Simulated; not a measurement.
# Bi_Al in AlN (P6_3mc), charge +1, part 2 of 2

One charge state (+1) of a substitutional impurity in AlN (P6_3mc), run in a cell of 72 host atoms with 1 Al taken out and 1 Bi put in.

Plane-wave PAW DFT, r2SCAN and HSE06; relaxation and single points of a defect supercell at fixed charge in a uniform background.

So far: The starting structure; Geometry, r2SCAN.

### 2. Geometry, r2SCAN (continued)

Level of this step: plane-wave PAW DFT, r2SCAN; relaxation of all atoms of a supercell at fixed charge in a uniform background; PAW set soft_1.

Relaxation path:

```tsv
step	energy less that of the first step (eV)	largest force component (eV/Å)
1	0.0000	8.5922
2	-5.2667	2.0749
3	-6.3728	0.1998
4	-6.3854	0.1228
5	-6.3880	0.0591
6	-6.3891	0.0264
7	-6.3898	0.0055
```

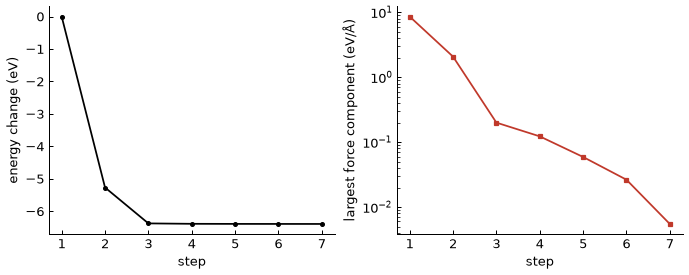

Energy and largest force along the relaxation.

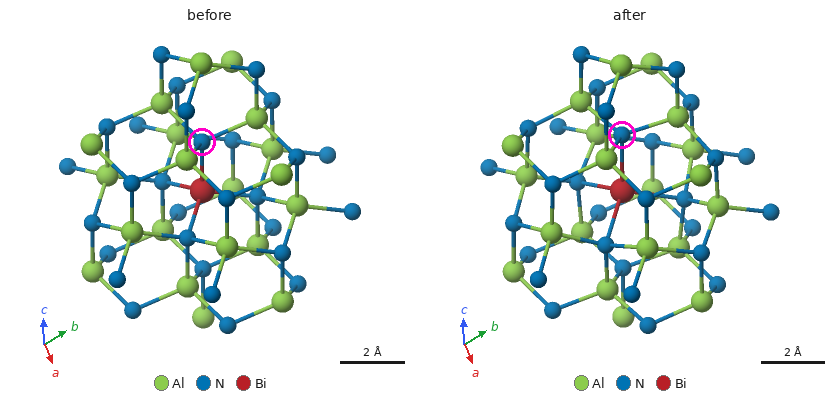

Before and after: the atoms that start within 5 Å of the centre. N40, which moves most, is ringed if it is among them.

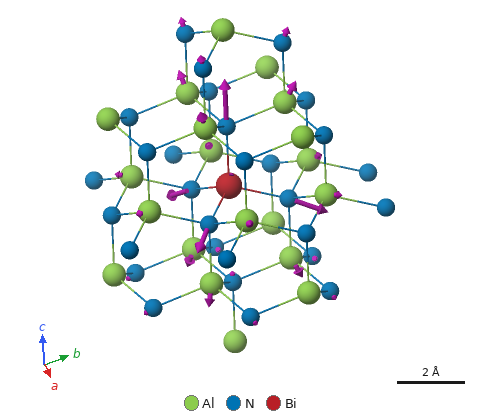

Displacements in the relaxation from the typed sites near the centre, exaggerated, the mean shift taken out; the longest in the cell stands for 0.33 Å.

The atoms that moved most (Å, from the sites as typed, ahead of the random displacement, the mean shift of all atoms taken out):

```tsv
atom	dx	dy	dz	length
N40	0.002	-0.002	0.328	0.328
N43	0.003	0.249	-0.116	0.275
N11	-0.213	-0.126	-0.115	0.273
N35	0.193	-0.111	-0.110	0.248
Al45	0.001	0.057	0.102	0.117
Al13	-0.049	-0.030	0.102	0.117
Al37	0.049	-0.028	0.101	0.116
Al41	0.002	0.050	-0.102	0.114
```

The largest force component ends at 0.0055 eV/Å, within the tolerance of 0.02 eV/Å. The energy fell by 6.39 eV, counted from the randomly displaced start.

Neighbours of Bi34 at the end:

```tsv
atom	distance (Å)
N35	2.151
N11	2.159
N43	2.160
N40	2.212
N36	3.060
Al42	3.157
Al10	3.158
Al45	3.167
Al13	3.168
Al66	3.168
Al2	3.169
Al58	3.173
Al26	3.173
Al37	3.177
Al9	3.189
Al41	3.189
```

### 3. Geometry, HSE06

A change of functional changes the forces, most of all where a carrier localises, so the structure is relaxed again under HSE06.

qp1_M1.hrelax/input.yaml

```yaml
crystal:
  checkpoint: "../qp1_M1.relax.run"
  host: checkpoint
total_charge: 1
basis:
  ecutwfc: 420
  xc_grid: 2
hamiltonian:
  xc: hse06
  pseudopotentials: { kind: paw, paw: { folder: soft_1 } }
kpoints:
  mp_grid: { grid: [1, 1, 1], shift: [0.25, 0.25, 0.25] }
magnetization:
  spin_polarized: true
  initial_magnetization: 1
  spin_locking: { lock_magnetization: hard }
scf:
  occupations: { method: fixed }
  max_iter: 60
output:
  forces: true
  charged_corrections:
    epsilon: [4.49, 4.49, 4.72]
    static_epsilon: [8.15, 8.15, 9.65]
    defect_position: [0.444444, 0.555556, 0.499602]
relax:
  f_tol: 0.03
  max_steps: 40
  escape_saddle: false
checkpoint:
  write: "../qp1_M1.hrelax.run"
  compress: false
  write_wavefunctions: true
  write_every: 100000
```

Launch:

```console
> dft run input.yaml --threads 8 --pin off --max-ram 18841MiB --backend cpu --events-out ev --progress --plain --runs-dir out
```

Numbers of over 12 decimals in the logs are rounded to 6 here.

The program printed:

```text
[...]
Warning: kpoints.mp_grid.shift: disabling space-group detection — at a shift other than 0 and half a step a hybrid functional's run that is held to the crystal's symmetry can end above its lowest state, and by default nothing tells of it, so the full k-mesh [...]
crystal.checkpoint: the structure is that of <dir>, a `relax` run, at its step 7: its result, under r2scan at a charge of 1 e; 72 atoms read, 4 with a starting moment; this deck's functional is hse06; [...]
exact exchange: scf.exx.singularity resolves to wigner_seitz, which cuts the screened interaction at the faces of the exchange supercell's Wigner-Seitz cell, so that each pair interacts once, at the shortest of its separations (the periodic images that this [...]
[...]
davidson cushion auto → on  (no smearing: the cushion is to keep the highest requested band from converging to the state above it; pin scf.eigensolver.cushion to override)
Crystal: 72 atoms, lattice volume = 748.907 Å³
Basis set: ecut = 420 eV, 14685 PW (Γ), exchange–correlation on 128×128×144 points (8 copies of the dense FFT grid, shifted against one another)
Bands: 222, of which v1, the nominal top of the filled ones, is band 150 counted from 1 (149 counted from 0)
Symmetry: 1 space group operations
k-points: 1
[...]
Starting moments: Σ|m| = 1 μB on 4 of 72 sites
[...]
SCF iter  14: F=-45137.704213 eV  HF=-45137.704213 eV  |F-HF|=3.30e-9  |Δ(HF+E_count)|=   3.03e-9  Δρ=1.09e-6 (↑9.99e-7 ↓1.09e-6)  dr2=8.44e-9  dr2_m=5.10e-9  M=1.000 μB ∫|m|=1.142 μB  ethr=5.19e-11  ⟨swp⟩=4.0  Hψ=1153  notcnv=0
SCF 1 converged in 14 iterations: F = -45137.704213 eV  dr2 = 8.44e-9
[...]
Starting moments: Σ|m| = 1 μB on 4 of 72 sites; this step starts from the density that it was given
[...]
Exchange kernel: α = 0.2500, screened, ω = 0.2079 Å⁻¹, Wigner–Seitz truncation, v(0) = 858.6100 eV·Å³, q-mesh 1×1×1, nearest image of the exchange supercell L = 9.32 Å, pair-density grid 45×45×48, without the augmentation charges, whose exchange is taken in [...]
Frozen-core exchange: fock
[...]
SCF iter   6: F=-45157.617858 eV  HF=-45157.617876 eV  |F-HF|=1.75e-5  |Δ(HF+E_count)|=   2.83e-5  Δρ=4.66e-5 (↑4.66e-5 ↓3.97e-5)  dr2=2.61e-5  dr2_m=8.06e-6  M=1.000 μB ∫|m|=1.254 μB  ethr=4.33e-8  ⟨swp⟩=3.5  Hψ=1055  notcnv=0
SCF 2 stopped early in 6 iterations: F = -45157.617858 eV  dr2 = 2.61e-5
  Residual-converged pass: ⟨swp⟩=4.0  Hψ=1135  notcnv=0  max |occ|·‖R‖ = 5.7e-6 eV (tolerance 6.7e-6 eV)  dr2=2.60e-5  dr2_m=8.21e-6  dr2_onsite=2.41e-6  max |Δocc| = 0.0e0
hybrid outer 1: dexx = +1.090e-1 eV, tail = 1.19e-4 eV
SCF iter   1: F=—  HF=-45157.617263 eV  |F-HF|=—  |Δ(HF+E_count)|=         —  Δρ=2.95e-5 (↑2.50e-5 ↓2.95e-5)  dr2=3.08e-5  dr2_m=1.53e-6  M=1.000 μB ∫|m|=1.255 μB  β_m=0.30  ethr=1.99e-7  ⟨swp⟩=3.0  Hψ=1007  notcnv=0
[...]
SCF iter   6: F=-45157.617259 eV  HF=-45157.617259 eV  |F-HF|=6.62e-8  |Δ(HF+E_count)|=   8.26e-9  Δρ=1.56e-6 (↑1.44e-6 ↓1.56e-6)  dr2=7.35e-8  dr2_m=4.27e-9  M=1.000 μB ∫|m|=1.256 μB  ethr=4.55e-11  ⟨swp⟩=7.0  Hψ=1238  notcnv=0  defer=2
SCF 3 converged in 6 iterations: F = -45157.617259 eV  dr2 = 7.35e-8
[...]
hybrid outer 2: dexx = +3.046e-6 eV, tail = 1.67e-7 eV, Δε = 1.42e-3 eV (about 6.74e-5 eV left of the loop's levels), ΔF = 2.34e-3 eV/Å (tail 2.46e-3)
this state was not tested for a lower state beside it, because the functional holds exact exchange (a hybrid, or Hartree-Fock), whose exchange loop this test does not read (fock_operator); [...]
relax step   1: F+E_penalty+E_count = -45157.61725932 eV  Δ(F+E_penalty+E_count) = +0.000e0 eV  max|allowed force component| = 1.892e-1 eV/Å  Δτ_max = 0.0000 Å  (26 SCF iters, accepted)
[...]
relax step   2: F+E_penalty+E_count = -45157.62089571 eV  Δ(F+E_penalty+E_count) = -3.636e-3 eV  max|allowed force component| = 2.522e-2 eV/Å  Δτ_max = 0.0106 Å  (7 SCF iters, dr2 threshold 2.24e-6 eV, accepted)
[...]
relax step   3: F+E_penalty+E_count = -45157.62089595 eV  Δ(F+E_penalty+E_count) = -2.433e-7 eV  max|allowed force component| = 2.387e-2 eV/Å  Δτ_max = 0.0000 Å  (5 SCF iters, accepted)
hybrid SCF converged: 2 outer / 5 inner (+0 warm-up), last move |dexx| = 1.67e-10 eV, tail = 3.03e-8 eV
Magnetization: 1.0000 μB (150.0000 up, 149.0000 down)
Absolute magnetization: 1.2406 μB (∫|ρ↑−ρ↓|, with the PAW one-centre terms)
[...]
Per-site moments (μB) at R_I (Å): [(5.684379789444816e-5, 0.774427), (-0.000634159, 0.763448), (-0.000744394, 0.775807), [... 69 left out ...]
Free energy (F): -45157.620896 eV
[...]
Internal energy: -45157.620896 eV  (E = F + TS)
E sigma→0 (E₀):  -45157.620896 eV
Fermi energy:    8.812310 (↑ 8.812310, ↓ 6.404139) eV
[...]
--- Forces (eV/Å), atoms counted from 1 ---
  atom   1  Al    -0.00060368    -0.00227586    -0.00236236
  atom   2  Al    -0.00511183    -0.01933083     0.00344206
  [... 8 atoms left out ...]
  atom  11  N      0.00121777     0.00722808    -0.00707604
  [... 14 atoms left out ...]
  atom  26  Al     0.00261549    -0.01905014     0.00477032
  [... 7 atoms left out ...]
  atom  34  Bi    -0.00322160    -0.00015531     0.02387227
  atom  35  N     -0.00101182     0.00323174    -0.00136129
  atom  36  N      0.00027036    -0.00076770     0.01089538
  [... 3 atoms left out ...]
  atom  40  N      0.00242909     0.00068381    -0.00042860
  [... 1 atom left out ...]
  atom  42  Al    -0.01344259     0.00966194     0.00356089
  atom  43  N     -0.00325329    -0.00696820    -0.00285562
  [... 14 atoms left out ...]
  atom  58  Al     0.01643789     0.00634740     0.00476145
  [... 7 atoms left out ...]
  atom  66  Al     0.01380413     0.01353615     0.00287367
  [... 6 atoms left out ...]
  max |Σ_I F_I| component: 3.77e-6 eV/Å
[...]
--- Band table (eV) ---
[...]
guard bands above this table: 21 of the run's 222 bands. The solve was not asked for them (output.publish_guard_bands: true or output.eigenvalues: true publishes all)
--- Relaxed structure (3 steps of the walk, 3 accepted, 0 SCFs on fresh bases) ---
  F+E_penalty+E_count = -45157.62089595 eV   max|allowed force component| = 2.387e-2 eV/Å
  atoms:
    - { symbol: Al, position: [0.221730, 0.110234, 0.249159], spin: 0.0 }
    - { symbol: Al, position: [0.104808, 0.215286, 0.500394], spin: 0.0 }
    [... 8 atoms left out ...]
    - { symbol: N, position: [0.192448, 0.429206, 0.429332], spin: 0.238806 }
    [... 14 atoms left out ...]
    - { symbol: Al, position: [0.443960, 0.216105, 0.500165], spin: 0.0 }
    [... 7 atoms left out ...]
    - { symbol: Bi, position: [0.443549, 0.556253, 0.501181], spin: 0.0 }
    - { symbol: N, position: [0.568602, 0.431065, 0.429848], spin: 0.223881 }
    - { symbol: N, position: [0.444344, 0.555366, 0.194128], spin: 0.0 }
    [... 3 atoms left out ...]
    - { symbol: N, position: [0.444400, 0.555195, 0.722474], spin: 0.283582 }
    [... 1 atom left out ...]
    - { symbol: Al, position: [0.444320, 0.895316, 0.500076], spin: 0.0 }
    - { symbol: N, position: [0.570512, 0.807341, 0.429244], spin: 0.253731 }
    [... 14 atoms left out ...]
    - { symbol: Al, position: [0.783576, 0.555705, 0.500166], spin: 0.0 }
    [... 7 atoms left out ...]
    - { symbol: Al, position: [0.784412, 0.894916, 0.500373], spin: 0.0 }
    [... 6 atoms left out ...]
```

Run time: 5.8 min. Hardware: 8 threads of Arm Neoverse V2, shared host; peak memory 3.2 GiB; 44 min of CPU time.

Step by step:

```tsv
step	energy less that of the first step (eV)	largest force component (eV/Å)
1	0.0000	0.1892
2	-0.0036	0.0252
3	-0.0036	0.0239
```

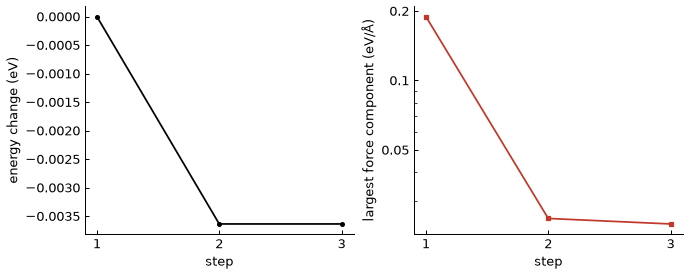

Energy and largest force along the relaxation.

The atoms that moved most (Å):

```tsv
atom	dx	dy	dz	length
N40	0.000	0.000	-0.011	0.011
N43	0.000	-0.009	0.003	0.010
N35	-0.008	0.005	0.003	0.010
N11	0.007	0.005	0.003	0.009
```

The largest force component ends at 0.0239 eV/Å, within the tolerance of 0.03 eV/Å. The energy fell by 0.00 eV.

Neighbours of Bi34 at the end:

```tsv
atom	distance (Å)
N35	2.141
N11	2.149
N43	2.149
N40	2.203
N36	3.057
Al42	3.156
Al10	3.157
Al66	3.167
Al2	3.167
Al45	3.168
Al13	3.168
Al58	3.171
Al26	3.172
Al37	3.178
Al41	3.186
Al9	3.186
```

### 4. Single point

This run also reports how far each state near the gap is spread, and the spin density at the nuclei.

qp1_M1.hyb/input.yaml

```yaml
crystal:
  checkpoint: "../qp1_M1.hrelax.run"
  host: checkpoint
total_charge: 1
basis:
  ecutwfc: 420
  xc_grid: 2
hamiltonian:
  xc: hse06
  pseudopotentials: { kind: paw, paw: { folder: soft_1 } }
kpoints:
  mp_grid: { grid: [1, 1, 1], shift: [0.25, 0.25, 0.25] }
magnetization:
  spin_polarized: true
  initial_magnetization: 1
  spin_locking: { lock_magnetization: hard }
scf:
  occupations: { method: fixed }
  max_iter: 60
output:
  forces: true
  charged_corrections:
    epsilon: [4.49, 4.49, 4.72]
    static_epsilon: [8.15, 8.15, 9.65]
    defect_position: [0.444444, 0.555556, 0.499602]
  eigenvalues: true
  eigenstates: { localisation: true }
  populations: true
  efg: {}
  write_density: true
  write_potential: true
  volumetric_format: npy
checkpoint:
  read: "../qp1_M1.hrelax.run"
  write: "../qp1_M1.hyb.run"
  compress: false
  write_wavefunctions: false
  write_every: 100000
```

The program printed:

```text
[...]
Warning: checkpoint.read: spin seed differs: saved <digest>, current <digest>; [...]
[...]
Bi: output.efg is read without spin–orbit coupling, which moves field gradients at and beside such atoms by some per cent and up to a factor of two; PAW files take it under magnetization.noncollinear and magnetization.spin_orbit
[...]
Crystal: 72 atoms, lattice volume = 748.907 Å³
Basis set: ecut = 420 eV, 14685 PW (Γ), exchange–correlation on 128×128×144 points (8 copies of the dense FFT grid, shifted against one another)
Bands: 222, of which v1, the nominal top of the filled ones, is band 150 counted from 1 (149 counted from 0)
Symmetry: 1 space group operations
k-points: 1
[...]
atom  66  Al V_zz =    -1.205938   η = 0.3153   by run symmetry: not_imposed
[...]
F Makov-Payne    = n/a  (the rows are of the electrons' constant alone; dft place-levels tells what screens the charge)
[...]
--- Band table (eV) ---
[...]
--- Löwdin populations: 72 sites ---
  site symbol       q [e]    m [muB]
     0     Al      1.8728     0.0002
     1     Al      1.8953    -0.0046
  [... 8 atoms left out ...]
    10      N      5.9690     0.2108
  [... 14 atoms left out ...]
    25     Al      1.8930    -0.0020
  [... 7 atoms left out ...]
    33     Bi     13.4435     0.0908
    34      N      5.9733     0.1942
    35      N      6.0391    -0.0041
  [... 3 atoms left out ...]
    39      N      5.9779     0.2382
  [... 1 atom left out ...]
    41     Al      1.8942    -0.0027
    42      N      5.9691     0.2114
  [... 14 atoms left out ...]
    57     Al      1.8931    -0.0020
  [... 7 atoms left out ...]
    65     Al      1.8952    -0.0046
  [... 6 atoms left out ...]
  spilling = 0.008117 (of n_electrons = 299.000000)
[key lines of the parts left out:]
Magnetization: 1.0000 μB (150.0000 up, 149.0000 down)
Free energy (F): -45157.620896 eV
Fermi energy:    8.812327 (↑ 8.812327, ↓ 6.404137) eV
```

It took 1.8 min on 8 threads; peak memory 2.9 GiB; 13 min of CPU time.

The column dr2 measures how far the density is from self-consistency, as an energy; F and HF (Harris–Foulkes) agree once it is small.

From eigenstates.tsv, first k-point; energies on the run's zero. The participation number counts the atoms that a state is spread over, of 72; bands count from 0.

```tsv
spin	band	energy (eV)	occupation	participation	largest share on	share
down	143	6.028	1.00	42.0	N7	0.05
down	144	6.054	1.00	41.5	N47	0.05
down	145	6.227	1.00	44.1	N31	0.04
down	146	6.258	1.00	36.8	N63	0.05
down	147	6.274	1.00	37.1	N4	0.06
down	148	6.404	1.00	45.0	N15	0.04
down	149	10.332	0.00	7.4	Bi34	0.20
down	150	12.552	0.00	14.4	Bi34	0.20
down	151	12.694	0.00	12.8	Bi34	0.22
down	152	13.136	0.00	22.2	Bi34	0.16
down	153	13.387	0.00	65.9	Al1	0.03
up	144	6.020	1.00	39.7	N68	0.05
up	145	6.196	1.00	41.7	N63	0.04
up	146	6.215	1.00	39.8	N4	0.05
up	147	6.247	1.00	37.3	N63	0.05
up	148	6.367	1.00	43.8	N24	0.04
up	149	8.812	1.00	7.1	Bi34	0.20
up	150	12.287	0.00	11.6	Bi34	0.24
up	151	12.431	0.00	10.2	Bi34	0.26
up	152	12.943	0.00	12.8	Bi34	0.23
up	153	13.373	0.00	66.0	Al1	0.03
up	154	13.469	0.00	59.7	Bi34	0.04
```

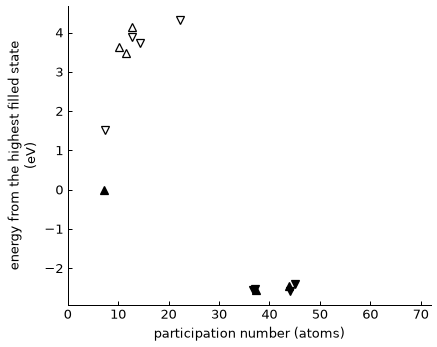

States next to the filling edge at the first k-point: energy against spread. Filled marks are occupied, open marks empty; triangles up and down are the spins.

Under HSE06 at one point at (¼, ¼, ¼), the highest filled state is spin up, spread over 7 of 72 atoms, and the lowest empty one, 1.52 eV above it, is spin down, spread over 7 of 72 atoms.

Löwdin populations of the atoms near the centre, and their excess over far atoms of the same element, which can also hold differences between inequivalent host sites (the log counts sites from 0):

```tsv
atom	distance from the centre (Å)	electrons	excess
Bi34	0.02	13.443	-
N35	2.12	5.973	-0.072
N43	2.15	5.969	-0.077
N11	2.15	5.969	-0.077
N40	2.22	5.978	-0.068
N36	3.04	6.039	-0.007
Al58	3.16	1.893	0.018
Al26	3.16	1.893	0.018
```

The largest moments in the atoms' spheres: N40 0.19, N43 0.17, N11 0.17, N35 0.15, Bi34 0.09, N51 0.02 μB.

Isotropic hyperfine couplings from the contact spin densities (Fermi contact term with core polarisation, no dipolar part), the largest:

```tsv
atom	isotope	distance from the centre (Å)	contact spin density (e/Å³)	A (MHz)
Bi34	209Bi	0.02	203	21988.7
N40	14N	2.22	0.897	43.0
N35	14N	2.12	0.731	35.0
N43	14N	2.15	0.651	31.2
N11	14N	2.15	0.650	31.1
Al2	27Al	3.17	-0.0599	-10.3
Al66	27Al	3.17	-0.0598	-10.3
Al13	27Al	3.19	-0.0501	-8.6
Al45	27Al	3.18	-0.0500	-8.6
Al37	27Al	3.18	-0.0494	-8.5
```

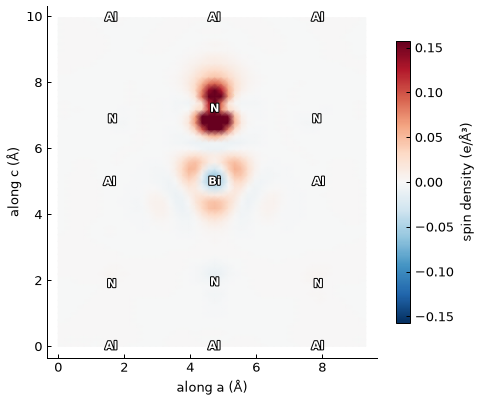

Spin density in the ac plane at fractional y = 0.556, through the centre, with atoms of Al and N and Bi within 0.45 Å of it.

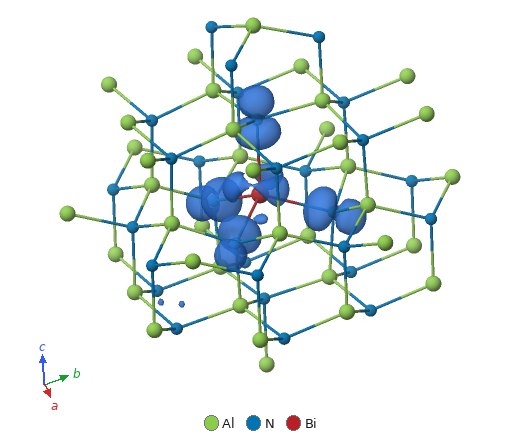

Surfaces of spin density = ±0.045 e/Å³, which hold about 50 % of the integral of its size. The two colours are the two signs. Atoms within 5.5 Å of the centre are drawn.

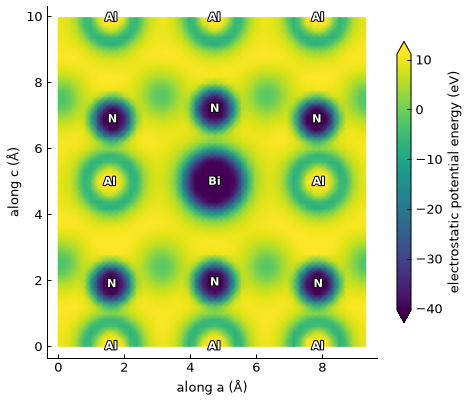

Electrostatic potential energy in the ac plane at fractional y = 0.556, through the centre, with atoms of Al and N and Bi within 0.45 Å of it. With pseudopotentials it is smooth inside the atoms' cores, unlike the true potential.

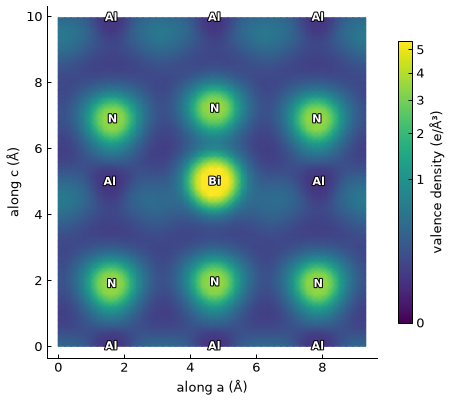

Valence density in the ac plane at fractional y = 0.556, through the centre, with atoms of Al and N and Bi within 0.45 Å of it. It is the smooth field of the valence electrons, not physical close to the nuclei. The colour scale is stretched toward low values.

### 5. Summary of results

```yaml
charge: +1
total_moment: 1.00 μB, locked in the input
energy_gained_in_the_first_finished_relaxation_of_this_state_as_set_up: 6.39 eV, from the randomly displaced start
largest_displacement_from_the_ideal_sites_hse06: 0.32 Å, counted against the far atoms
neighbours_of_bi34_hse06: N 2.14, N 2.15, N 2.15, N 2.20, N 3.06, Al 3.16, Al 3.16, Al 3.17, Al 3.17, Al 3.17, Al 3.17, Al 3.17, Al 3.17, Al 3.18 Å
move_of_bi34_off_its_site: 0.02 Å
highest_filled_state_at_the_first_k_point: spin up, spread over 7 of 72 atoms
lowest_empty_state_at_the_first_k_point: 1.52 eV above it, spin down, spread over 7 of 72 atoms
largest_moment_in_an_atom_s_sphere: 0.19 μB on N40, 2.2 Å from the centre
largest_contact_hyperfine_coupling: 21989 MHz (209Bi, Bi34)
```

In words: At charge +1 the cell relaxes by 6.39 eV from its start (a figure that depends in part on that start) in its first finished relaxation; after the last one (HSE06) atoms stand up to 0.32 Å from the ideal sites; at the first k-point the highest filled state is spread over 7 of 72 atoms and the lowest empty one lies 1.52 eV above it. The energy fell by 6.390 eV from the randomly displaced start; against the sites as typed, N40 ends farthest off, by 0.33 Å, once the mean shift is taken out. Under HSE06, from the first step to the last the energy fell by 0.004 eV, and the largest move was 0.011 Å (N40). Keep in mind: one k-point off the zone centre stands for the whole zone; spin–orbit coupling, which can matter with heavy atoms, is left out.

[Logs are printed without paths, hosts, clocks, repeated set-up lines and the standing remarks that a program may print on its own settings, such as how far it seeks lower states.]

[Hosts, paths, dates, database ids (printed as entryN), source tags and the programs' standing remarks are cut or masked in the printed files.]

[A defect's name tells the site on which it was built; relaxed atoms can leave that site.]

[For some hosts the program warned that the k-mesh of the response run may be too coarse for force constants and the static dielectric constant; such warnings are not shown here.]
